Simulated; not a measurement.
# Te_C (+1) in a 54-atom cell of SiC (F-43m), part 2 of 2

Aim: the structure, spin and electronic states of Te_C in SiC (F-43m) with charge +1. The model is a cell of 54 host atoms with 1 C taken out and 1 Te put in.

Plane-wave PAW DFT, r2SCAN; relaxation and single points of a defect supercell at fixed charge in a uniform background.

So far: Set-up; Relaxing the atoms, r2SCAN.

**2. Relaxing the atoms, r2SCAN (continued)**

Level of this step: plane-wave PAW DFT, r2SCAN; relaxation of all atoms of a defect supercell at fixed charge in a uniform background; PAW set soft_1.

Relaxation path:

```
step  energy less that of the first step (eV)  largest force component (eV/Å)
   1                                   0.0000                         18.8686
   2                                 -13.0703                          8.2349
   3                                 -19.3617                          1.7306
   4                                 -19.8240                          0.3449
   5                                 -19.8423                          0.0977
   6                                 -19.8449                          0.0454
   7                                 -19.8455                          0.0209
   8                                 -19.8456                          0.0108
```

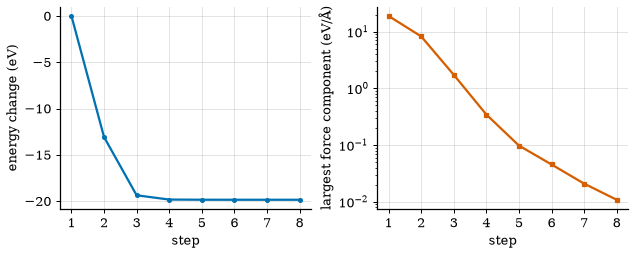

Energy and largest force along the relaxation.

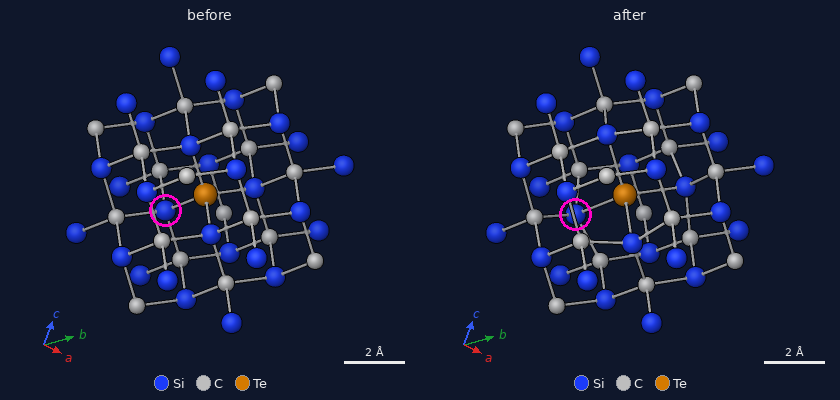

Before and after: the atoms that start within 5 Å of the centre. Si27, which moves most, is ringed if it is among them.

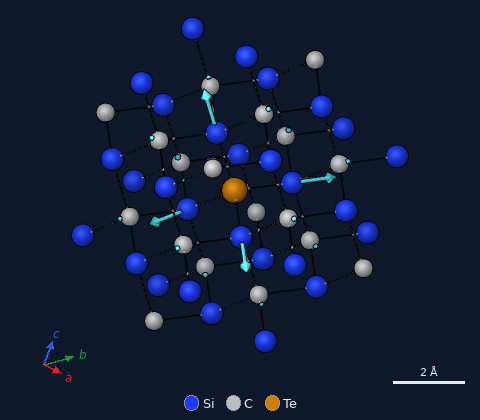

Displacements in the relaxation from the typed sites near the centre, exaggerated, the mean shift taken out; the longest in the cell stands for 0.46 Å.

The atoms that moved most (Å, from the sites as typed, ahead of the random displacement, the mean shift of all atoms taken out):

```
atom      dx      dy      dz  length
Si27  -0.267  -0.267  -0.267   0.462
Si45  -0.244   0.246   0.246   0.425
Si33   0.246  -0.244   0.246   0.425
Si29   0.246   0.246  -0.244   0.425
 C10   0.018  -0.038  -0.038   0.057
 C22  -0.038   0.018  -0.038   0.057
 C26  -0.038  -0.038   0.018   0.057
 C34   0.036   0.013   0.036   0.053
```

The largest force component ends at 0.0108 eV/Å, within the tolerance of 0.02 eV/Å. The energy fell by 19.85 eV, counted from the randomly displaced start.

Neighbours of Te28 at the end:

```
atom  distance (Å)
Si29         2.318
Si33         2.319
Si45         2.319
Si27         2.327
 C10         3.117
 C22         3.117
 C26         3.117
 C12         3.131
 C24         3.131
 C16         3.131
 C40         3.131
 C32         3.131
 C44         3.131
 C30         3.149
 C34         3.149
 C46         3.149
```

**3. Single point**

This run also reports how far each state near the gap is spread, and the spin density at the nuclei.

Contents of qp1_M1.point/input.yaml:

```yaml
crystal:
  checkpoint: "../qp1_M1.relax.run"
  host: checkpoint
total_charge: 1
basis:
  ecutwfc: 500
  xc_grid: 2
hamiltonian:
  xc: r2scan
  pseudopotentials: { kind: paw, paw: { folder: soft_1 } }
kpoints:
  mp_grid: { grid: [2, 2, 2], shift: [0.5, 0.5, 0.5] }
magnetization:
  spin_polarized: true
  initial_magnetization: 1
  spin_locking: { lock_magnetization: hard }
scf:
  occupations: { method: fixed }
  max_iter: 100
output:
  forces: true
  eigenvalues: true
  charged_corrections:
    epsilon: 7.06
    static_epsilon: 10.43
    defect_position: [0.416667, 0.416667, 0.416667]
  eigenstates: { localisation: true }
  populations: true
  efg: {}
checkpoint:
  read: "../qp1_M1.relax.run"
  write: "../qp1_M1.point.run"
  compress: false
  write_wavefunctions: false
  write_every: 100000
```

Started as:

```bash
$ dft run input.yaml --threads 4 --pin off --max-ram 7536MiB --backend cpu --events-out ev --progress --plain --runs-dir out
```

Numbers of over 12 decimals in the logs are rounded to 6 here.

Log:

```text
[...]
Warning: the atoms were moved onto the symmetric positions of the space group found under crystal.symmetry.tolerance 1.0e-5 (fractional; [...]
Warning: at least one further symmetry operation maps every atom of the structure, as the run holds it, onto an atom to within 2.17e-5 (fractional), and is not used: no operation is sought that the atoms, as the run holds them, miss by more than 2.00e-5, [...]
[...]
Warning: checkpoint.read: the run can stay near the saved state's solution: 28 site(s) moved relative to the saved geometry (max |Δs| = 4.535e-6 fractional); [...]
crystal.checkpoint: the structure is that of <dir>, a `relax` run, at its step 8: its result, under r2scan at a charge of 1 e; 54 atoms read, 0 with a starting moment; crystal.structure_sha256 for this input is
Te: output.efg is read without spin–orbit coupling, which moves field gradients at and beside such atoms by some per cent and up to a factor of two; PAW files take it under magnetization.noncollinear and magnetization.spin_orbit
[...]
Crystal: 54 atoms, lattice volume = 558.142 Å³
Basis set: ecut = 500 eV, 14163 PW (Γ), exchange–correlation on 144×144×144 points (8 copies of the dense FFT grid, shifted against one another)
Bands: 168, of which v1, the nominal top of the filled ones, is band 114 counted from 1 (113 counted from 0)
Symmetry: 2 space group operations
[...]
k-points: 3 of 8 (time reversal used)
[...]
Starting moments: Σ|m| = 1 μB on 54 of 54 sites; this step starts from the density that it was given
[...]
SCF iter   1: F=—  HF=-30812.602954 eV  |F-HF|=—  |Δ(HF+E_count)|=         —  Δρ=7.53e-7 (↑7.49e-7 ↓7.53e-7)  dr2=1.20e-8  dr2_τ=9.74e-9  dr2_m=6.78e-11  M=1.000 μB ∫|m|=1.074 μB  β_m=1.20  ethr=1.68e-7  ⟨swp⟩=4.0  Hψ=6713  notcnv=0  defer=312
eigensolver tolerance schedule: the retry pair's looser diagonalisation over-reported the residual by 31845.48 of it (diagonalisation noise at an unbounded share of the residual, at the tolerance the schedule requests for it); [...]
[...]
SCF iter   2: F=—  HF=-30812.602724 eV  |F-HF|=—  |Δ(HF+E_count)|=   2.29e-4  Δρ=4.00e-7 (↑4.00e-7 ↓3.91e-7)  dr2=3.40e-9  dr2_τ=8.17e-11  dr2_m=9.04e-12  M=1.000 μB ∫|m|=1.074 μB  β_m=1.20  ethr=5.28e-12  ⟨swp⟩=19.2  Hψ=8125  notcnv=0  κ⁻¹=1.0e0(r=1)
SCF iter   3: F=-30812.602724 eV  HF=-30812.602724 eV  |F-HF|=6.55e-10  |Δ(HF+E_count)|=  3.86e-10  Δρ=3.12e-7 (↑3.12e-7 ↓2.99e-7)  dr2=2.02e-9  dr2_τ=4.40e-12  dr2_m=1.39e-12  M=1.000 μB ∫|m|=1.074 μB  ethr=1.50e-12  ⟨swp⟩=1.0  Hψ=1759  notcnv=0
SCF 1 converged in 3 iterations: F = -30812.602724 eV  dr2 = 2.02e-9
[...]
this state was not tested for a lower state beside it, because the mixer in use, unlike msr1, does not test its closes by its own steps (another_mixer; see scf.mixing.algorithm and scf.lower_state_search)
SCF converged after 3 iterations
Magnetization: 1.0000 μB (114.0000 up, 113.0000 down)
Absolute magnetization: 1.0751 μB (∫|ρ↑−ρ↓|, with the PAW one-centre terms)
[...]
Per-site moments (μB) at R_I (Å): [(0.00284462, 0.777284), (0.00589434, 0.779144), (0.00431415, 0.763424), [... 51 left out ...]
Free energy (F): -30812.602724 eV
[...]
Internal energy: -30812.602724 eV  (E = F + TS)
E sigma→0 (E₀):  -30812.602724 eV
Fermi energy:    11.918581 (↑ 11.923986, ↓ 9.984981) eV
[...]
--- Forces (eV/Å), atoms counted from 1 ---
  atom   1  Si     0.00140638     0.00140638     0.00051858
  atom   2  C      0.00027050     0.00027050     0.00010550
  [... 13 atoms left out ...]
  atom  16  C     -0.00160984     0.00054285     0.00196815
  [... 10 atoms left out ...]
  atom  27  Si    -0.00517733    -0.00517733    -0.00528808
  atom  28  Te     0.00803851     0.00803851     0.01085185
  atom  29  Si    -0.00169306    -0.00169306     0.00131454
  [... 2 atoms left out ...]
  atom  32  C      0.00143240     0.00046700    -0.00155510
  atom  33  Si    -0.00291096     0.00262731    -0.00276074
  [... 6 atoms left out ...]
  atom  40  C      0.00054285    -0.00160984     0.00196815
  [... 3 atoms left out ...]
  atom  44  C      0.00046700     0.00143240    -0.00155510
  atom  45  Si     0.00262731    -0.00291096    -0.00276074
  atom  46  C     -0.00135971    -0.00047097    -0.00054801
  [... 8 atoms left out ...]
  max |Σ_I F_I| component: 7.14e-4 eV/Å
--- PAW observables at the nuclei: V_zz in 10²¹ V/m², potentials from the cell's mean, atoms counted from 1 ---
  [... 30 lines on atoms farther from the defect left out ...]
  atom  16  C  V_zz =    +0.915239   η = 0.9483   by run symmetry: allowed
            electrostatic potential = -419.241218 V   contact ρ = 865.583189 e/Å³   contact ρ_s (e/Å³): all electrons +0.100582, valence +0.092060
  [... 20 lines on atoms farther from the defect left out ...]
  atom  27  Si V_zz =    +5.311232   η = 0.0000   by run symmetry: allowed
[...]
atom  28  Te V_zz =    +0.057660   η = 0.0347   by run symmetry: allowed
[...]
atom  29  Si V_zz =    +5.415339   η = 0.0019   by run symmetry: allowed
[...]
atom  32  C  V_zz =    +0.915257   η = 0.9481   by run symmetry: allowed
[...]
atom  33  Si V_zz =    +5.415985   η = 0.0020   by run symmetry: allowed
[...]
atom  40  C  V_zz =    +0.915239   η = 0.9483   by run symmetry: allowed
[...]
atom  44  C  V_zz =    +0.915257   η = 0.9481   by run symmetry: allowed
[...]
atom  45  Si V_zz =    +5.415985   η = 0.0020   by run symmetry: allowed
[...]
atom  46  C  V_zz =    +0.888504   η = 0.7750   by run symmetry: allowed
[...]
--- Charged-cell corrections in eV (Makov–Payne, q = +1.000 e, ε = 7.060 of the electrons, 10.430 with the ions) ---
[...]
E_corr1          = +0.357746  (monopole, q²α_M/2εL)
  F Makov-Payne    = n/a  (the rows are of the electrons' constant alone; dft place-levels tells what screens the charge)
[...]
--- Band table (eV; the first three rows and the last of 6) ---
[...]
[... further k-points left out ...]
--- Löwdin populations: 54 sites ---
  site symbol       q [e]    m [muB]
     0     Si      2.9399     0.0150
     1      C      4.9701     0.0123
  [... 13 atoms left out ...]
    15      C      4.9722     0.0029
  [... 10 atoms left out ...]
    26     Si      3.1384     0.0820
    27     Te     15.3325     0.0188
    28     Si      3.1302     0.0499
  [... 2 atoms left out ...]
    31      C      4.9722     0.0029
    32     Si      3.1302     0.0499
  [... 6 atoms left out ...]
    39      C      4.9722     0.0029
  [... 3 atoms left out ...]
    43      C      4.9722     0.0029
    44     Si      3.1302     0.0499
    45      C      4.9739     0.0098
  [... 8 atoms left out ...]
  spilling = 0.010558 (of n_electrons = 227.000000)
```

It took 50 s on 4 threads of Arm Neoverse V2, shared host; peak memory 2.8 GiB.

From eigenstates.tsv, first k-point; energies on the run's zero. The participation number counts the atoms that a state is spread over, of 54; bands count from 0.

```
spin  band  energy (eV)  occupation  participation  largest share on  share
down   107        9.130        1.00           34.6               C18   0.06
down   108        9.377        1.00           18.3              Te28   0.14
down   109        9.473        1.00           31.7              Te28   0.06
down   110        9.473        1.00           31.7              Te28   0.06
down   111        9.985        1.00           22.8              Te28   0.11
down   112        9.985        1.00           22.8              Te28   0.11
down   113       12.271        0.00           37.9              Si27   0.08
down   114       12.553        0.00           39.5              Si33   0.06
down   115       12.553        0.00           39.5              Si29   0.07
down   116       13.311        0.00           44.1              Si27   0.05
down   117       13.405        0.00           43.6              Si33   0.04
  up   108        9.357        1.00           18.4              Te28   0.14
  up   109        9.464        1.00           31.7               C52   0.06
  up   110        9.464        1.00           31.7              Te28   0.06
  up   111        9.976        1.00           22.7              Te28   0.11
  up   112        9.976        1.00           22.7              Te28   0.11
  up   113       11.924        1.00           31.9              Si27   0.10
  up   114       12.390        0.00           36.6              Si33   0.06
  up   115       12.390        0.00           36.6              Si29   0.08
  up   116       13.038        0.00           36.1              Si27   0.08
  up   117       13.321        0.00           43.5              Si33   0.04
  up   118       13.321        0.00           43.5              Si29   0.05
```

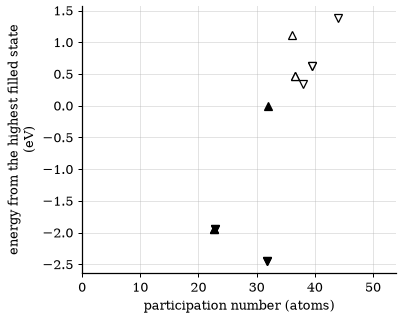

States next to the filling edge at the first k-point: energy against spread. Filled marks are occupied, open marks empty; triangles up and down are the spins.

Valence electrons by atom (Löwdin), nearest atoms first, with the excess over far atoms of the same element, which can also hold differences between inequivalent host sites (the log counts sites from 0):

```
atom  distance from the centre (Å)  electrons  excess
Te28                          0.02     15.333       -
Si45                          2.31      3.130   0.189
Si33                          2.31      3.130   0.189
Si29                          2.31      3.130   0.189
Si27                          2.35      3.138   0.197
 C44                          3.13      4.972   0.006
 C32                          3.13      4.972   0.006
 C40                          3.13      4.972   0.006
```

The atoms' spheres hold 0.19 of the 1 μB, none over 0.02 μB.

Contact couplings A = (2/3) μ0 ge μB gN μN ρs / (2S h), for each element's most abundant magnetic isotope:

```
atom  isotope  distance from the centre (Å)  contact spin density (e/Å³)  A (MHz)
Te28    125Te                          0.02                         4.11   -865.9
Si27     29Si                          2.35                        0.289    -38.1
 C10      13C                          3.13                        0.171     28.5
 C22      13C                          3.13                        0.171     28.5
 C26      13C                          3.13                        0.171     28.5
 C34      13C                          3.13                        0.170     28.3
 C46      13C                          3.13                        0.170     28.3
 C30      13C                          3.13                        0.170     28.2
  C2      13C                          5.33                        0.155     25.8
 C14      13C                          4.36                        0.130     21.6
```

From the caveats of place-levels on the r2SCAN run of this state at a 2×2×2 shifted mesh, each cut to its opening words:

- charge +1 (1 μB): it parts from the run at its places by a charge that spreads by about 2.5 Å along one vector (1.3 Å or more is wide), by its potential at epsilon 7.06, taken [...]
- charge +1 (1 μB): flagged: stability check not made

**4. Results**

| Item | Value |
| --- | --- |
| charge | +1 |
| total moment | 1.00 μB, locked in the input |
| energy gained in the first finished relaxation of this state as set up | 19.85 eV, from the randomly displaced start |
| largest displacement from the ideal sites | 0.46 Å |
| neighbours of Te28 | Si 2.32, Si 2.32, Si 2.32, Si 2.33, C 3.12, C 3.12, C 3.12, C 3.13, C 3.13, C 3.13, C 3.13, C 3.13, C 3.13, C 3.15 Å |
| move of Te28 off its site | 0.02 Å |
| states at the filling edge | highest filled above lowest empty |

**Reading.** At charge +1 the cell relaxes by 19.85 eV from its start (a figure that depends in part on that start) in its first finished relaxation; after the last one (r2SCAN) atoms stand up to 0.46 Å from the ideal sites. place-levels (r2SCAN) holds charge +1 at 1 μB, and puts (+2/+1) at 1.31 eV and (+1/0) at 1.72 eV above the valence top, with a gap of 1.71 eV. The energy fell by 19.846 eV from the randomly displaced start; against the sites as typed, Si27 ends farthest off, by 0.46 Å, once the mean shift is taken out. Against a neutral run at the same places, place-levels reads the difference in charge as wide (2.46 Å where it is widest against the cell, wide from 1.31 Å); the carrier so read can be that of either run. Under r2SCAN at a 2×2×2 shifted mesh, the highest filled level lies above the lowest empty one, over k-points or spin channels, which fixed occupations don't describe. Under r2SCAN the spin or a carrier reads as spread out; as far as it is, those hyperfine couplings shrink as the cell grows and aren't those of a centre alone. Limits: r2SCAN makes the gap too small and tends to spread out bound carriers; spin–orbit coupling, which can matter with heavy atoms, is left out.

[Logs are printed without paths, hosts, clocks, repeated set-up lines and the standing remarks that a program may print on its own settings, such as how far it seeks lower states.]

[Hosts, paths, dates, database ids (printed as entryN), source tags and the programs' standing remarks are cut or masked in the printed files.]

[A defect's name tells the site on which it was built; relaxed atoms can leave that site.]

[For some hosts the program warned that the k-mesh of the response run may be too coarse for force constants and the static dielectric constant; such warnings are not shown here.]
